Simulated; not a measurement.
**Be_i (7-fold void) in Be3N2 (P6_3/mmc), charge 0**

How does the lattice of Be3N2 (P6_3/mmc) respond to Be_i (7-fold void) at charge 0, and which states lie at the filling edge? The model is a cell of 120 host atoms with 1 Be put in.

Method: plane-wave PAW DFT, PBEsol; relaxation and single points of a defect supercell.

## Step 1: Starting point

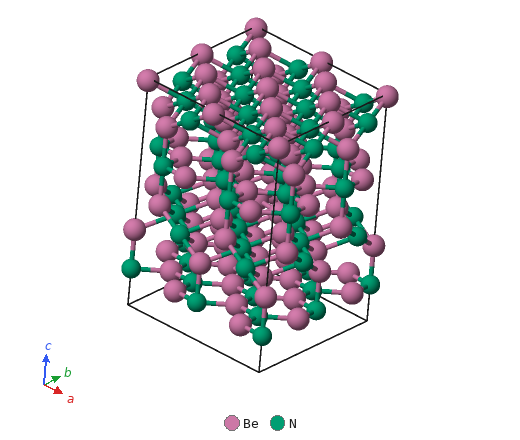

The cell as given, slightly off an axis (beryllium pink, nitrogen teal). Some periodic images of atoms are drawn too.

The cell holds 121 atoms: 73 Be and 48 N. Cell: a = 9.829 Å, b = 9.829 Å, c = 9.710 Å, α = 90.0°, β = 90.0°, γ = 120.0°. It derives from Be3N2 (space group P6_3/mmc). Nearest the centre at fractional (0.500, 0.667, 0.090): Be121 at 0.00 Å, Be97 at 1.64 Å, Be91 at 1.64 Å, Be92 at 1.64 Å, Be33 at 1.64 Å, N51 at 1.86 Å, N110 at 1.86 Å, N109 at 1.86 Å.

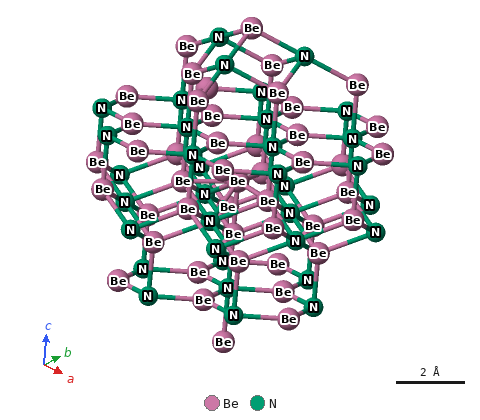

The atoms within 5 Å of the centre.

The host's dielectric constants go in as inputs: (4.54, 4.54, 5.47) for the electrons alone, (11.71, 11.71, 32.82) with the ions, from a response run on this crystal (DFPT, PBEsol) at that run's own cell.

The cell's shortest repeat is 9.7 Å.

## Step 2: Geometry, PBEsol

Random displacements of about 0.05 Å break the site symmetry at the start, so that the relaxation can reach a distorted minimum if there is one. Forces are taken at one point at (¼, ¼, ¼).

Input file q0.relax/input.yaml:

```yaml
crystal:
  lattice:
    - [4.25594168, 2.45716908, 0.0]
    - [-4.25594168, 2.45716908, 0.0]
    - [0.0, 0.0, 9.71005664]
  atoms:
    - { symbol: Be, position: [0.0, 0.66666667, 0.07824696] }
    - { symbol: Be, position: [0.33333333, 0.33333333, 0.07824696] }
    - { symbol: Be, position: [0.66666667, 0.0, 0.07824696] }
    - { symbol: Be, position: [0.0, 0.33333333, 0.57824696] }
    - { symbol: Be, position: [0.33333333, 0.0, 0.57824696] }
    - { symbol: Be, position: [0.66666667, 0.66666667, 0.57824696] }
    - { symbol: Be, position: [0.0, 0.33333333, 0.92175304] }
    - { symbol: Be, position: [0.33333333, 0.0, 0.92175304] }
    - { symbol: Be, position: [0.66666667, 0.66666667, 0.92175304] }
    - { symbol: Be, position: [0.0, 0.66666667, 0.42175304] }
    - { symbol: Be, position: [0.33333333, 0.33333333, 0.42175304] }
    - { symbol: Be, position: [0.66666667, 0.0, 0.42175304] }
    - { symbol: Be, position: [0.0, 0.0, 0.25] }
    - { symbol: Be, position: [0.33333333, 0.66666667, 0.25] }
    - { symbol: Be, position: [0.66666667, 0.33333333, 0.25] }
    - { symbol: Be, position: [0.0, 0.0, 0.75] }
    - { symbol: Be, position: [0.33333333, 0.66666667, 0.75] }
    - { symbol: Be, position: [0.66666667, 0.33333333, 0.75] }
    - { symbol: "N", position: [0.0, 0.0, 0.0] }
    - { symbol: "N", position: [0.33333333, 0.66666667, 0.0] }
    - { symbol: "N", position: [0.66666667, 0.33333333, 0.0] }
    - { symbol: "N", position: [0.0, 0.0, 0.5] }
    - { symbol: "N", position: [0.33333333, 0.66666667, 0.5] }
    - { symbol: "N", position: [0.66666667, 0.33333333, 0.5] }
    - { symbol: "N", position: [0.0, 0.66666667, 0.25] }
    - { symbol: "N", position: [0.33333333, 0.33333333, 0.25] }
    - { symbol: "N", position: [0.66666667, 0.0, 0.25] }
    - { symbol: "N", position: [0.0, 0.33333333, 0.75] }
    - { symbol: "N", position: [0.33333333, 0.0, 0.75] }
    - { symbol: "N", position: [0.66666667, 0.66666667, 0.75] }
  supercell: [2, 2, 1]
  defects:
    - { interstitial: { symbol: Be, position: [0.5, 0.666667, 0.09025] } }
basis:
  ecutwfc: 420
  xc_grid: 2
hamiltonian:
  xc: pbesol
kpoints:
  mp_grid: { grid: [1, 1, 1], shift: [0.25, 0.25, 0.25] }
scf:
  occupations: { method: fixed }
  max_iter: 80
output:
  forces: true
  charged_corrections:
    epsilon: [4.54, 4.54, 5.47]
    static_epsilon: [11.71, 11.71, 32.82]
relax:
  f_tol: 0.02
  max_steps: 80
  random_displacement: { amplitude: 0.05, seed: 4916 }
checkpoint:
  write: "../q0.relax.run"
  compress: false
  write_wavefunctions: true
  write_every: 100000
```

The run is started by

```
$ dft run input.yaml --threads 4 --pin off --max-ram 7536MiB --backend cpu --events-out ev --progress --plain --runs-dir out
```

Numbers of over 12 decimals in the logs are rounded to 6 here.

Log:

```text
[... repeated set-up lines and file paths are left out, and long positions are rounded to six places ...]
Engine: dft, aarch64-unknown-linux-gnu
Pseudopotentials: kind: paw
Pseudopotential: Be, paw, valence charge 2, recommended cutoff 420 eV (normal), Be.paw
Pseudopotential: N, paw, valence charge 5, recommended cutoff 420 eV (normal), N.paw
Functional definition: PBEsol
  exchange = pbesol_x
  correlation = pbesol_c
Crystal: 121 atoms, lattice volume = 812.349 Å³
Basis set: ecut = 420 eV, 15933 PW (Γ), exchange–correlation on 144×144×144 points (8 copies of the dense FFT grid, shifted against one another)
Bands: 314, of which v1, the nominal top of the filled ones, is band 193 counted from 1 (192 counted from 0)
Symmetry: 1 space group operations
k-points: 1
Non-local potential: Be, projectors of the file, l = 0: 2, l = 1: 2, l = 2: 1
Non-local potential: N, projectors of the file, l = 0: 2, l = 1: 2, l = 2: 1
PAW form: soft (Blöchl's): semilocal exchange-correlation on the pseudo side does not see the compensation charge
PAW frozen core: Be, regenerated for the run's functional, and the local potential with it (the file was generated under x = pbe(κ = 0.804, μ = 0.219515), c = pbe(β = 0.066725))
PAW frozen core: N, regenerated for the run's functional, and the local potential with it (the file was generated under x = pbe(κ = 0.804, μ = 0.219515), c = pbe(β = 0.066725))
PAW one-centre angular grid: Be, 110 points (default); XC on 64 Gauss nodes
PAW one-centre angular grid: N, 110 points (default); XC on 64 Gauss nodes
Initial density: superposition of atomic densities (neutral atoms: chi_scale 0, normalization atom), corrected by the library's trained network
Initial wavefunctions: pseudopotential atomic-orbital guess
Functional: x = pbesol(κ = 0.804, μ = 0.123457), c = pbesol(β = 0.046)
SCF iter   1: F=—  HF=-24883.227497 eV  |F-HF|=—  |Δ(HF+E_count)|=         —  Δρ=1.40e-2  dr2=3.21e0  ethr=1.77e-3  ⟨swp⟩=7.0  Hψ=1314  notcnv=0  defer=119
preconditioner: auto → Resta (q_TF=auto, 2.410 Å⁻¹)  ε∞=3.8  [insulator: Δε(μ)=0.338 eV  Ē_g=15.411 eV  n_scr=198 (ndim 8)  ℏωp=25.6 eV  f_vac=0.000  ε∞_Penn≈3.8]
SCF iter   2: F=—  HF=-24882.618500 eV  |F-HF|=—  |Δ(HF+E_count)|=   6.09e-1  Δρ=4.36e-3  dr2=3.05e-1  ethr=8.31e-4  ⟨swp⟩=5.0  Hψ=474  notcnv=0  defer=119
SCF iter   3: F=—  HF=-24882.573181 eV  |F-HF|=—  |Δ(HF+E_count)|=   4.53e-2  Δρ=2.25e-3  dr2=6.35e-2  ethr=7.90e-5  ⟨swp⟩=3.0  Hψ=347  notcnv=0  defer=119
SCF iter   4: F=—  HF=-24882.560787 eV  |F-HF|=—  |Δ(HF+E_count)|=   1.24e-2  Δρ=1.34e-3  dr2=2.51e-2  ethr=1.65e-5  ⟨swp⟩=3.0  Hψ=347  notcnv=0  defer=119
SCF iter   5: F=—  HF=-24882.556882 eV  |F-HF|=—  |Δ(HF+E_count)|=   3.90e-3  Δρ=7.71e-4  dr2=1.22e-2  ethr=6.50e-6  ⟨swp⟩=3.0  Hψ=347  notcnv=0  defer=119
SCF iter   6: F=—  HF=-24882.555513 eV  |F-HF|=—  |Δ(HF+E_count)|=   1.37e-3  Δρ=1.85e-4  dr2=3.95e-4  ethr=3.17e-6  ⟨swp⟩=3.0  Hψ=202  notcnv=0  defer=119
SCF iter   7: F=—  HF=-24882.555486 eV  |F-HF|=—  |Δ(HF+E_count)|=   2.68e-5  Δρ=8.46e-5  dr2=1.15e-4  ethr=1.02e-7  ⟨swp⟩=3.0  Hψ=460  notcnv=0  defer=119
SCF iter   8: F=—  HF=-24882.555470 eV  |F-HF|=—  |Δ(HF+E_count)|=   1.61e-5  Δρ=2.35e-5  dr2=1.07e-5  ethr=2.98e-8  ⟨swp⟩=3.0  Hψ=391  notcnv=0  defer=119
SCF iter   9: F=-24882.555468 eV  HF=-24882.555469 eV  |F-HF|=5.69e-7  |Δ(HF+E_count)|=   7.59e-7  Δρ=8.91e-6  dr2=9.06e-7  ethr=2.59e-9  ⟨swp⟩=5.0  Hψ=658  notcnv=0
SCF 1 converged in 9 iterations: F = -24882.555468 eV  dr2 = 9.06e-7
  greatest PAW one-centre occupation: 0.791 electrons in one spin orbital (limit 2), on the N atom at site 54 (counted from 0), in its partial waves of l = 0
relax step   1: F+E_penalty+E_count = -24882.55546835 eV  Δ(F+E_penalty+E_count) = +0.000e0 eV  max|allowed force component| = 6.622e0 eV/Å  Δτ_max = 0.0000 Å  (9 SCF iters, dr2 threshold 1.00e-5 eV, accepted)
[... the SCF cycles and remarks between the steps are left out from here to the last step ...]
relax step   2: F+E_penalty+E_count = -24886.30320402 eV  Δ(F+E_penalty+E_count) = -3.748e0 eV  max|allowed force component| = 3.916e0 eV/Å  Δτ_max = 0.1068 Å  (6 SCF iters, dr2 threshold 1.00e-4 eV, accepted)
relax step   3: F+E_penalty+E_count = -24888.40920923 eV  Δ(F+E_penalty+E_count) = -2.106e0 eV  max|allowed force component| = 7.886e-1 eV/Å  Δτ_max = 0.2000 Å  (6 SCF iters, dr2 threshold 1.00e-4 eV, accepted)
relax step   4: F+E_penalty+E_count = -24888.84409817 eV  Δ(F+E_penalty+E_count) = -4.349e-1 eV  max|allowed force component| = 1.262e0 eV/Å  Δτ_max = 0.2000 Å  (6 SCF iters, dr2 threshold 3.89e-5 eV, accepted)
relax step   5: F+E_penalty+E_count = -24889.14284408 eV  Δ(F+E_penalty+E_count) = -2.987e-1 eV  max|allowed force component| = 9.533e-1 eV/Å  Δτ_max = 0.1938 Å  (5 SCF iters, dr2 threshold 9.96e-5 eV, accepted)
relax step   6: F+E_penalty+E_count = -24889.64906994 eV  Δ(F+E_penalty+E_count) = -5.062e-1 eV  max|allowed force component| = 1.124e0 eV/Å  Δτ_max = 0.2000 Å  (5 SCF iters, dr2 threshold 1.00e-4 eV, accepted)
relax step   7: F+E_penalty+E_count = -24890.08403385 eV  Δ(F+E_penalty+E_count) = -4.350e-1 eV  max|allowed force component| = 1.400e0 eV/Å  Δτ_max = 0.1957 Å  (5 SCF iters, dr2 threshold 1.00e-4 eV, accepted)
relax step   8: F+E_penalty+E_count = -24890.76883357 eV  Δ(F+E_penalty+E_count) = -6.848e-1 eV  max|allowed force component| = 9.786e-1 eV/Å  Δτ_max = 0.1951 Å  (6 SCF iters, dr2 threshold 1.00e-4 eV, accepted)
relax step   9: F+E_penalty+E_count = -24891.42910200 eV  Δ(F+E_penalty+E_count) = -6.603e-1 eV  max|allowed force component| = 1.021e0 eV/Å  Δτ_max = 0.1955 Å  (6 SCF iters, dr2 threshold 1.00e-4 eV, accepted)
relax step  10: F+E_penalty+E_count = -24891.84623897 eV  Δ(F+E_penalty+E_count) = -4.171e-1 eV  max|allowed force component| = 1.627e0 eV/Å  Δτ_max = 0.2000 Å  (6 SCF iters, dr2 threshold 1.00e-4 eV, accepted)
relax step  11: F+E_penalty+E_count = -24892.24179982 eV  Δ(F+E_penalty+E_count) = -3.956e-1 eV  max|allowed force component| = 8.542e-1 eV/Å  Δτ_max = 0.1109 Å  (5 SCF iters, dr2 threshold 1.00e-4 eV, accepted)
relax step  12: F+E_penalty+E_count = -24892.38853660 eV  Δ(F+E_penalty+E_count) = -1.467e-1 eV  max|allowed force component| = 7.142e-1 eV/Å  Δτ_max = 0.1704 Å  (6 SCF iters, dr2 threshold 1.00e-4 eV, accepted)
relax step  13: F+E_penalty+E_count = -24892.49789980 eV  Δ(F+E_penalty+E_count) = -1.094e-1 eV  max|allowed force component| = 8.887e-1 eV/Å  Δτ_max = 0.0821 Å  (5 SCF iters, dr2 threshold 1.00e-4 eV, accepted)
relax step  14: F+E_penalty+E_count = -24892.48633109 eV  Δ(F+E_penalty+E_count) = +1.157e-2 eV  max|allowed force component| = 4.578e-1 eV/Å  Δτ_max = 0.2000 Å  (5 SCF iters, dr2 threshold 1.00e-4 eV, rejected (line search))
relax step  15: F+E_penalty+E_count = -24892.63973398 eV  Δ(F+E_penalty+E_count) = -1.418e-1 eV  max|allowed force component| = 1.987e-1 eV/Å  Δτ_max = 0.1000 Å  (7 SCF iters, accepted)
relax step  16: F+E_penalty+E_count = -24892.63609357 eV  Δ(F+E_penalty+E_count) = +3.640e-3 eV  max|allowed force component| = 3.406e-1 eV/Å  Δτ_max = 0.0577 Å  (6 SCF iters, dr2 threshold 2.47e-6 eV, rejected (line search))
relax step  17: F+E_penalty+E_count = -24892.65440887 eV  Δ(F+E_penalty+E_count) = -1.467e-2 eV  max|allowed force component| = 6.739e-2 eV/Å  Δτ_max = 0.0289 Å  (7 SCF iters, accepted)
relax step  18: F+E_penalty+E_count = -24892.65520483 eV  Δ(F+E_penalty+E_count) = -7.960e-4 eV  max|allowed force component| = 3.571e-2 eV/Å  Δτ_max = 0.0139 Å  (5 SCF iters, accepted)
relax step  19: F+E_penalty+E_count = -24892.65510083 eV  Δ(F+E_penalty+E_count) = +1.040e-4 eV  max|allowed force component| = 2.420e-2 eV/Å  Δτ_max = 0.0122 Å  (6 SCF iters, rejected (line search))
SCF iter   1: F=—  HF=-24892.655087 eV  |F-HF|=—  |Δ(HF+E_count)|=         —  Δρ=2.49e-4  dr2=7.27e-4  ethr=1.92e-6  ⟨swp⟩=5.0  Hψ=583  notcnv=0  defer=119
SCF iter   2: F=—  HF=-24892.654908 eV  |F-HF|=—  |Δ(HF+E_count)|=   1.79e-4  Δρ=1.28e-4  dr2=1.75e-4  ethr=1.88e-7  ⟨swp⟩=2.0  Hψ=323  notcnv=0  defer=118
SCF iter   3: F=—  HF=-24892.654858 eV  |F-HF|=—  |Δ(HF+E_count)|=   5.07e-5  Δρ=4.18e-5  dr2=1.41e-5  ethr=4.53e-8  ⟨swp⟩=2.0  Hψ=363  notcnv=0  defer=112
SCF iter   4: F=—  HF=-24892.655408 eV  |F-HF|=—  |Δ(HF+E_count)|=   5.51e-4  Δρ=9.69e-6  dr2=6.19e-7  ethr=3.67e-9  ⟨swp⟩=2.0  Hψ=394  notcnv=0  defer=112
SCF iter   5: F=-24892.655408 eV  HF=-24892.655408 eV  |F-HF|=3.25e-8  |Δ(HF+E_count)|=   1.19e-7  Δρ=2.59e-6  dr2=4.78e-8  ethr=2.59e-11  ⟨swp⟩=4.0  Hψ=806  notcnv=0
SCF 20 converged in 5 iterations: F = -24892.655408 eV  dr2 = 4.78e-8
relax step  20: F+E_penalty+E_count = -24892.65540815 eV  Δ(F+E_penalty+E_count) = -2.033e-4 eV  max|allowed force component| = 1.301e-2 eV/Å  Δτ_max = 0.0032 Å  (5 SCF iters, accepted)
NSCF: frozen V_eff on 1 k-points
the band table was solved once a step of the walk had ended and its energy, with any forces and stress, was formed, with the checks that follow a solve (1642 applications of the Hamiltonian). They found nothing against the state; [...]
SCF converged after 5 iterations
Free energy (F): -24892.655408 eV
Harris-Foulkes:  -24892.655408 eV  (|F-HF|=3.25e-8)
Internal energy: -24892.655408 eV  (E = F + TS)
E sigma→0 (E₀):  -24892.655408 eV
Fermi energy:    9.986984 eV
--- Per-component energies (eV) ---
  E_band       = 703.774122
  E_kinetic    = 8016.431865
  E_local      = -9734.440624  (includes V_loc(G=0)·N_el)
  E_nonlocal   = 2526.546149
  E_hartree    = 3102.336169
  E_xc         = -4363.493283
  E_vxc        = -5265.030857  (∫ρ·V_xc dr)
  E_paw        = -10079.488219  (= ΣΔE_a)
  E_vpaw       = -1044.403993  (= ΣTr[D̂ρ^β])
  E_aug_tail   = 0.004629  (compensation charges beyond the density's cutoff)
  E_ewald      = -14362.596626
  E_core_change = 2.044531  (= ΣΔE_core)
  E_smearing   = -0.000000  (= −TS)
  E_closure    = -0.000000  (closes the sum)
  Σ components = -24892.655408   (vs F -24892.655408, Δ=0.00e0)
--- Forces (eV/Å), atoms counted from 1 ---
  atom   1  Be    -0.00236472    -0.00242033     0.00437260
  atom   2  Be     0.00211450    -0.00163043     0.00495812
  [... 30 atoms left out ...]
  atom  33  Be     0.00049042     0.00255523     0.00527019
  [... 11 atoms left out ...]
  atom  45  Be    -0.00313893    -0.00122372    -0.00324288
  [... 5 atoms left out ...]
  atom  51  N     -0.00031210    -0.00115491     0.00072477
  [... 39 atoms left out ...]
  atom  91  Be     0.00235585    -0.00118151     0.00543830
  atom  92  Be    -0.00259594    -0.00183921     0.00534002
  [... 4 atoms left out ...]
  atom  97  Be     0.00110638     0.00192056    -0.00389938
  [... 11 atoms left out ...]
  atom 109  N     -0.00042201    -0.00168226     0.00083170
  atom 110  N     -0.00040842     0.00042392    -0.00078681
  [... 4 atoms left out ...]
  atom 115  N     -0.00450831     0.00095463     0.00165771
  [... 5 atoms left out ...]
  atom 121  Be    -0.00051867    -0.00237263    -0.01300735
  max |Σ_I F_I| component: 9.99e-6 eV/Å
--- Band table (eV) ---
  k-point 0: bands = ["-8.3045", "-7.9921", "-7.8547", "-7.8090", [... 306 left out ...] "19.5772", "19.6090", "19.7061", "19.7802"]
--- Relaxed structure (20 steps of the walk, 17 accepted, 0 SCFs on fresh bases) ---
  F+E_penalty+E_count = -24892.65540815 eV   max|allowed force component| = 1.301e-2 eV/Å
  atoms:
    - { symbol: Be, position: [-0.000397, 0.332953, 0.074400] }
    - { symbol: Be, position: [0.166811, 0.165700, 0.074399] }
    [... 30 atoms left out ...]
    - { symbol: Be, position: [0.371795, 0.537917, 0.079616] }
    [... 11 atoms left out ...]
    - { symbol: Be, position: [0.318372, 0.666347, 0.294833] }
    [... 5 atoms left out ...]
    - { symbol: N, position: [0.329661, 0.666379, -0.019284] }
    [... 39 atoms left out ...]
    - { symbol: Be, position: [0.500225, 0.794254, 0.079476] }
    - { symbol: Be, position: [0.628136, 0.666346, 0.079468] }
    [... 4 atoms left out ...]
    - { symbol: Be, position: [0.499840, 0.665977, 0.909199] }
    [... 11 atoms left out ...]
    - { symbol: N, position: [0.500264, 0.495785, -0.019290] }
    - { symbol: N, position: [0.670697, 0.836813, -0.019531] }
    [... 4 atoms left out ...]
    - { symbol: N, position: [0.500239, 0.828872, 0.257371] }
    [... 5 atoms left out ...]
    - { symbol: Be, position: [0.500217, 0.666329, 0.224674] }
```

Run time: 3.9 min. Hardware: 4 threads of Arm Neoverse V1, shared host; peak memory 1.7 GiB; 15 min of CPU time.

Step by step:

```csv
step,energy less that of the first step (eV),largest force component (eV/Å)
1,0.0000,6.6224
2,-3.7477,3.9165
3,-5.8537,0.7886
4,-6.2886,1.2623
5,-6.5874,0.9533
6,-7.0936,1.1237
7,-7.5286,1.4002
8,-8.2134,0.9786
9,-8.8736,1.0209
10,-9.2908,1.6269
11,-9.6863,0.8542
12,-9.8331,0.7142
13,-9.9424,0.8887
14,-9.9309,0.4578
15,-10.0843,0.1987
16,-10.0806,0.3406
17,-10.0989,0.0674
18,-10.0997,0.0357
19,-10.0996,0.0242
20,-10.0999,0.0130
```

Relaxation steps 14, 16, 19 were tried and not accepted.

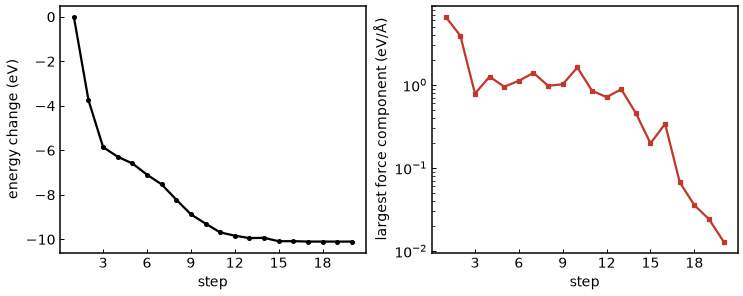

Energy and largest force along the relaxation.

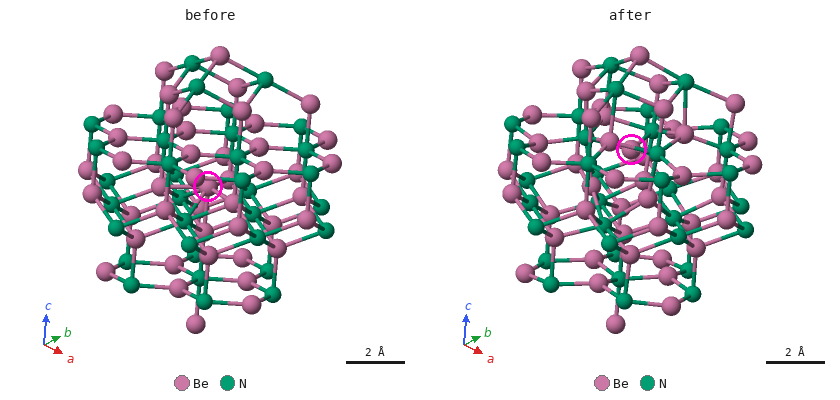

Before and after: the atoms that start within 5 Å of the centre. Be121, which moves most, is ringed if it is among them.

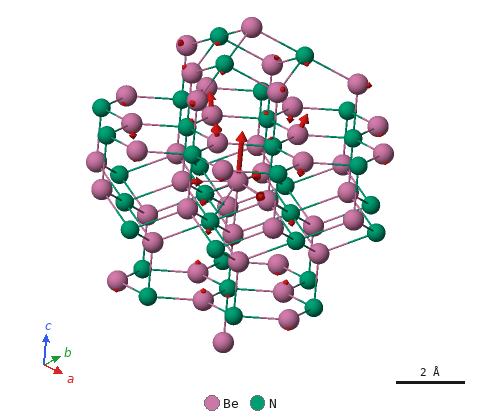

Displacements in the relaxation from the typed sites near the centre, scaled, the mean shift taken out; the longest in the cell stands for 1.30 Å.

The atoms that moved most (Å, from the sites as typed, ahead of the random displacement, the mean shift of all atoms taken out):

```csv
atom,dx,dy,dz,length
Be121,0.000,0.000,1.304,1.304
Be103,0.129,-0.075,0.435,0.459
Be45,-0.129,-0.075,0.434,0.459
Be104,0.000,0.149,0.433,0.458
Be92,-0.330,-0.190,0.011,0.381
Be91,0.330,-0.190,0.011,0.381
Be33,0.000,0.376,0.012,0.376
Be14,0.000,0.046,-0.245,0.249
```

The largest force component ends at 0.0130 eV/Å, within the tolerance of 0.02 eV/Å. The energy fell by 10.10 eV, counted from the randomly displaced start.

Neighbours of Be121 at the end:

```csv
atom,distance (Å)
N115,1.629
N116,1.629
N57,1.629
Be92,1.889
Be91,1.889
Be33,1.891
Be104,1.912
Be103,1.913
Be45,1.913
```

[end of part 1 of 2]

[Logs are printed without paths, hosts, clocks, repeated set-up lines and the standing remarks that a program may print on its own settings, such as how far it seeks lower states.]

[Hosts, paths, dates, database ids (printed as entryN), source tags and the programs' standing remarks are cut or masked in the printed files.]

[A defect's name tells the site on which it was built; relaxed atoms can leave that site.]

[For some hosts the program warned that the k-mesh of the response run may be too coarse for force constants and the static dielectric constant; such warnings are not shown here.]
